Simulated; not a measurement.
Run report: SnO2, single-point calculation

The run: single-point calculation of SnO2 (3 atoms in the cell). Method and program: DFT r2SCAN, scalar-relativistic, plane waves, PAW, no spin polarisation.

The structure derives from a Materials Project entry. It belongs to a series of runs on one base structure; here: all Sn atoms moved 0.04 A in one direction. Figures and captions count atoms from 1; the log counts them from 0 in places.

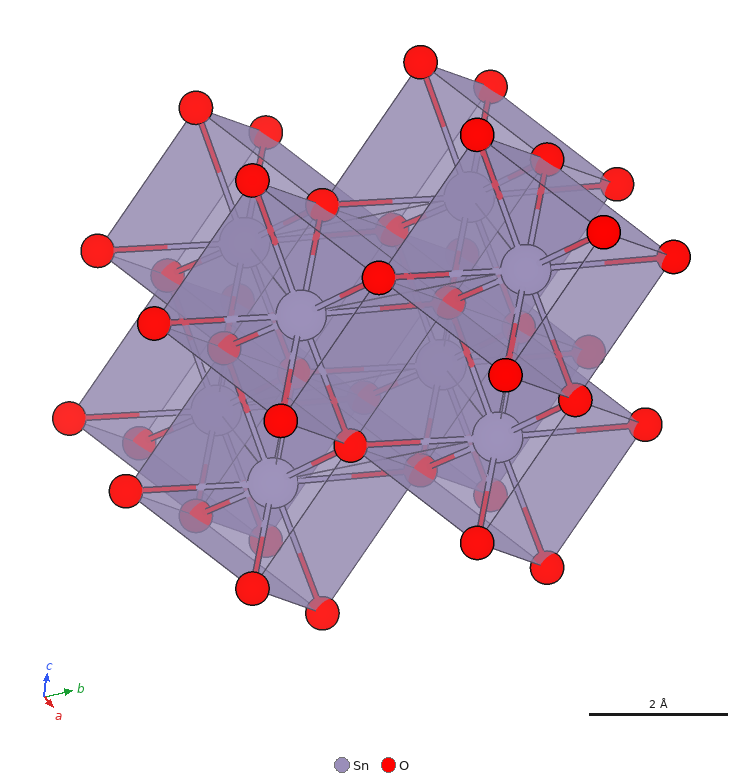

*The structure as given in the input (polyhedral view of the cell of the calculation, seen slightly off an axis; polyhedra are completed across the faces of the cell).*

Summary:

```csv
quantity,value
outcome,converged
space group (tolerance 0.01 Å),Cm (8)
electrons treated,26
free energy,−7175.3649 eV
Fermi energy,11.848 eV
gap on the k-point mesh,0.83 eV
pressure,0.14 GPa
largest force (length of the vector),0.372 eV/Å
hardware,"1 thread of Intel Xeon (Granite Rapids), 192 GiB of memory available, shared host"
wall time,15 s
peak memory,0.59 GiB
```

Input:
```yaml
crystal:
  lattice:
    - [0.0, 2.533684305, 2.533684305]
    - [2.533684305, 0.0, 2.533684305]
    - [2.533684305, 2.533684305, 0.0]
  atoms:
    - { symbol: Sn, position: [0.0089250138, -0.0028884856, -0.0045271665] }
    - { symbol: O, position: [0.2455374931, 0.2514442428, 0.2522635833] }
    - { symbol: O, position: [0.7455374931, 0.7514442428, 0.7522635833] }
basis:
  ecutwfc: 500
kpoints:
  mp_grid: { grid: [8, 8, 8] }
hamiltonian:
  xc: r2scan
scf:
  occupations: { method: gaussian, width: 0.05 }
output:
  forces: true
  stress: true
  eigenvalues: true
```

Command:
```bash
dft run input.yaml --threads 1 --pin off --max-ram 2560MiB --backend cpu --events-out ev --progress --plain --runs-dir out
```

The program's output:
```
Engine: dft, x86_64-unknown-linux-gnu
Pseudopotentials: kind: paw
Pseudopotential: Sn, paw, valence charge 14, recommended cutoff 500 eV (meta_gga), Sn.paw
Pseudopotential: O, paw, valence charge 6, recommended cutoff 500 eV (meta_gga), O.paw
Functional definition: r2SCAN
  parameter k0 = 0.174
  parameter k1 = 0.065
  parameter a1 = 4.9479
  exchange = r2scan_x(k0 = k0, k1 = k1, a1 = a1)
  correlation = r2scan_c
Crystal: 3 atoms, lattice volume = 32.530 Å³
Basis set: ecut = 500 eV, 869 PW (Γ), exchange–correlation on 108×108×108 points (64 copies of the dense FFT grid, shifted against one another)
Bands: 17, of which v1, the nominal top of the filled ones, is band 13 counted from 1 (12 counted from 0)
Symmetry: 1 space group operations
Space group: P1 (ITA 1), of the structure as read, at distance tolerance 3.2e-5 Å
k-points: 260 of 512 (time reversal used)
Non-local potential: Sn, projectors of the file, l = 0: 2, l = 1: 2, l = 2: 2, l = 3: 2
Non-local potential: O, projectors of the file, l = 0: 2, l = 1: 2, l = 2: 1
PAW form: soft (Blöchl's): semilocal exchange-correlation on the pseudo side does not see the compensation charge
PAW frozen core: Sn, regenerated for the run's functional (the file was generated under x = pbe(κ = 0.804, μ = 0.2195149727645171), c = pbe(β = 0.06672455060314922))
PAW frozen core: O, regenerated for the run's functional (the file was generated under x = pbe(κ = 0.804, μ = 0.2195149727645171), c = pbe(β = 0.06672455060314922))
PAW one-centre angular grid: Sn, 590 points (default); XC on 249 of its mesh's 2787 points in the sphere
PAW one-centre angular grid: O, 302 points (default); XC on 160 Gauss nodes
Initial density: superposition of atomic densities (neutral atoms: chi_scale 0, normalization atom), corrected by the library's trained network
Initial wavefunctions: pseudopotential atomic-orbital guess
Functional: x = r2scan, c = r2scan; τ floored in thin density (d = 2e-4 eV/Å³)
SCF iter   1: F=—  HF=-7175.302028 eV  |F-HF|=—  |Δ(HF+E_count)|=         —  Δρ=1.55e-2  dr2=7.74e-2  dr2_τ=1.45e-1  ethr=1.77e-3  ⟨swp⟩=5.3  Hψ=21779  notcnv=0
preconditioner: auto → none  [insulator: Δε(μ)=0.969 eV  Ē_g=21.221 eV  σ=0.050 eV  W_gap=1.00  n_scr=14 (ndim 8)  ℏωp=33.2 eV  f_vac=0.034  D(μ)=0.00/eV (n_scr^D=0)  ε∞_Penn≈3.4]
SCF iter   2: F=—  HF=-7175.366039 eV  |F-HF|=—  |Δ(HF+E_count)|=   6.40e-2  Δρ=8.32e-3  dr2=7.73e-3  dr2_τ=2.98e-3  ethr=2.98e-4  ⟨swp⟩=2.3  Hψ=9706  notcnv=0
SCF iter   3: F=—  HF=-7175.365006 eV  |F-HF|=—  |Δ(HF+E_count)|=   1.03e-3  Δρ=3.19e-3  dr2=1.72e-3  dr2_τ=1.18e-4  ethr=2.97e-5  ⟨swp⟩=2.0  Hψ=6939  notcnv=0
SCF iter   4: F=—  HF=-7175.364908 eV  |F-HF|=—  |Δ(HF+E_count)|=   9.81e-5  Δρ=1.23e-3  dr2=2.02e-4  dr2_τ=1.37e-5  ethr=6.62e-6  ⟨swp⟩=1.0  Hψ=4420  notcnv=0
SCF iter   5: F=—  HF=-7175.364903 eV  |F-HF|=—  |Δ(HF+E_count)|=   4.39e-6  Δρ=2.91e-4  dr2=9.75e-6  dr2_τ=8.18e-7  ethr=7.77e-7  ⟨swp⟩=1.0  Hψ=4420  notcnv=0
SCF iter   6: F=—  HF=-7175.364904 eV  |F-HF|=—  |Δ(HF+E_count)|=   3.20e-7  Δρ=4.78e-5  dr2=3.14e-7  dr2_τ=2.47e-8  ethr=3.75e-8  ⟨swp⟩=1.2  Hψ=4725  notcnv=0
SCF iter   7: F=—  HF=-7175.364904 eV  |F-HF|=—  |Δ(HF+E_count)|=   6.94e-9  Δρ=2.07e-5  dr2=1.30e-7  dr2_τ=1.14e-8  ethr=3.85e-10  ⟨swp⟩=6.0  Hψ=19467  notcnv=0
SCF iter   8: F=-7175.364904 eV  HF=-7175.364904 eV  |F-HF|=1.36e-10  |Δ(HF+E_count)|=   2.71e-8  Δρ=1.35e-6  dr2=4.47e-10  dr2_τ=7.89e-11  ethr=3.85e-10  ⟨swp⟩=4.6  Hψ=13980  notcnv=0
SCF 1 converged in 8 iterations: F = -7175.364904 eV  dr2 = 4.47e-10
  greatest PAW one-centre occupation: 0.995 electrons in one spin orbital (limit 2), on the Sn atom at site 0 (counted from 0), in its partial waves of l = 2
```

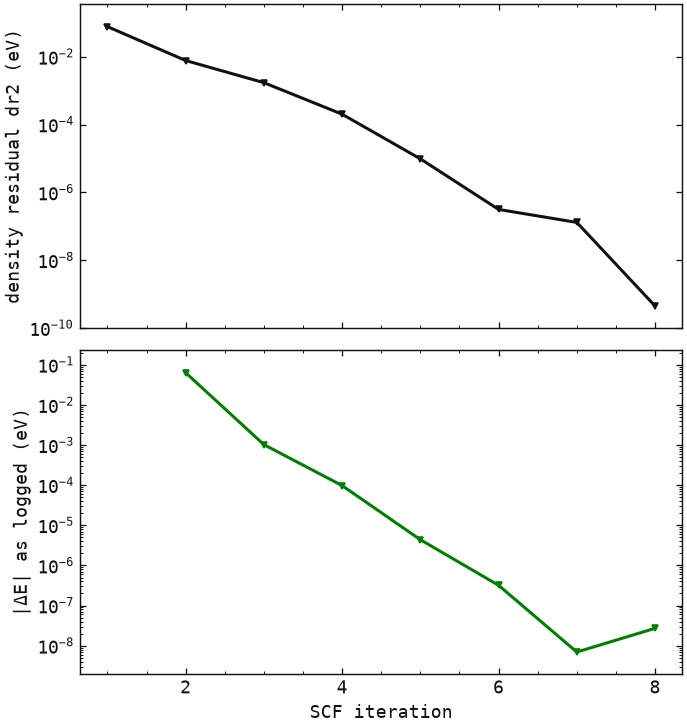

*Convergence of the self-consistent field: density residual dr2 and size of the energy change against the SCF iteration.*

The residual falls at every step.

```
SCF converged after 8 iterations
Free energy (F): -7175.364904 eV
Harris-Foulkes:  -7175.364904 eV  (|F-HF|=1.36e-10)
Internal energy: -7175.364904 eV  (E = F + TS)
E sigma→0 (E₀):  -7175.364904 eV
Fermi energy:    11.848489 eV
--- Per-component energies (eV) ---
  E_band       = -27.251225
  E_kinetic    = 544.606352
  E_local      = -1183.668839  (includes V_loc(G=0)·N_el)
  E_nonlocal   = 65.615389
  E_hartree    = 648.491094
  E_xc         = -518.528702
  E_vxc        = -311.990084  (∫ρ·V_xc dr)
  E_paw        = -4492.659836  (= ΣΔE_a)
  E_vpaw       = -458.193924  (= ΣTr[D̂ρ^β])
  E_aug_tail   = 0.002113  (compensation charges beyond the density's cutoff)
  E_vtau       = 19.395295  (kinetic-family band-sum trace: ∫τ·v_τ [+ j·A + Jᵃ·Aᵃ] dr)
  E_ewald      = -2239.893913
  E_core_change = 0.671438  (= ΣΔE_core)
  E_smearing   = -0.000000  (= −TS)
  E_closure    = -0.000000  (closes the sum)
  Σ components = -7175.364904   (vs F -7175.364904, Δ=0.00e0)
--- Forces (eV/Å), atoms counted from 1 ---
  atom   1  Sn     0.26139742    -0.15563373    -0.21322051
  atom   2  O     -0.12044750     0.06054489     0.09402167
  atom   3  O     -0.14095859     0.09509124     0.11920384
  max |Σ_I F_I| component: 8.66e-6 eV/Å
--- Stress (GPa, compression-positive) ---
        0.126150      -0.115969      -0.158928
       -0.115969       0.144428       0.094564
       -0.158928       0.094564       0.135614
  P = ⅓ Tr σ = 0.1354 GPa (1.354 kbar)
--- Band table (eV; the first three rows and the last of 260) ---
  k-point 0: bands = ["-9.7765", "-9.7697", "-9.7692", "-9.6141", "-9.6135", "-9.2585", "-5.3809", "8.3919", "8.3971", "8.4003", "9.9998", "10.0002", "10.0017", "12.2630", "19.3182", "19.3232", "19.3346"]
  k-point 1: bands = ["-9.8606", "-9.7604", "-9.7566", "-9.6146", "-9.6141", "-9.0871", "-5.3549", "7.8665", "8.3213", "8.3248", "9.1749", "9.8867", "9.8880", "13.5053", "19.1124", "19.7230", "19.7481"]
  k-point 2: bands = ["-10.0856", "-9.7385", "-9.7330", "-9.6084", "-9.6079", "-8.5515", "-5.4216", "6.7039", "8.1548", "8.1584", "8.3239", "9.6141", "9.6159", "15.2735", "19.1499", "20.7983", "20.8201"]
  k-point 259: bands = ["-10.3809", "-9.7277", "-9.7209", "-9.5784", "-9.5776", "-7.1471", "-6.2619", "5.5797", "7.4517", "7.9556", "7.9564", "9.2306", "9.2325", "16.9482", "20.0428", "22.8149", "22.8290"]
```

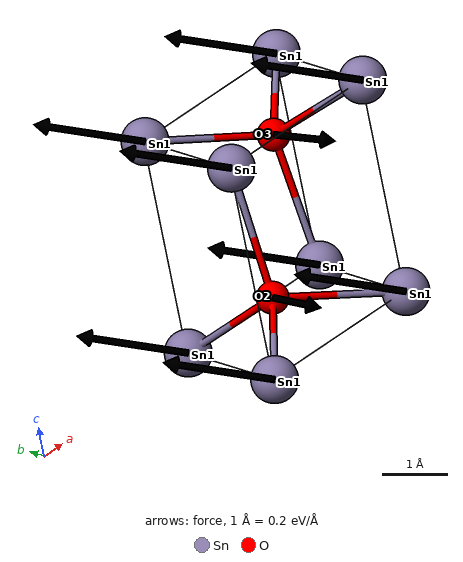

*Forces on the atoms as black arrows (ball-and-stick view of the cell of the calculation, seen slightly off an axis; atoms are numbered from 1 in the order of the input).*

The largest act on Sn1 (0.37 eV/Å); O3 (0.21 eV/Å); O2 (0.16 eV/Å). The geometry is not a stationary point of this energy.

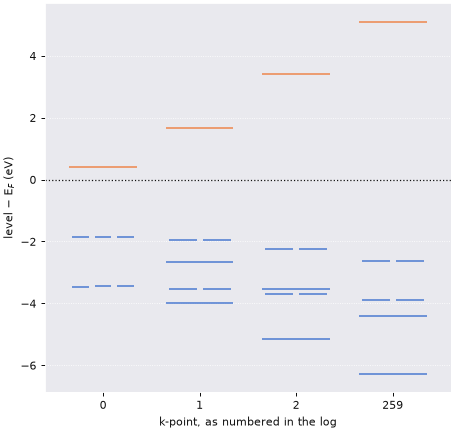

*Kohn–Sham levels near the Fermi level (dotted) at the few k-points that the log prints; levels within 0.02 eV of each other stand side by side.*

Among these points the highest filled and lowest empty levels are 2.26 eV apart; the gap on the full mesh, 0.83 eV, has an edge at a point that isn't printed.
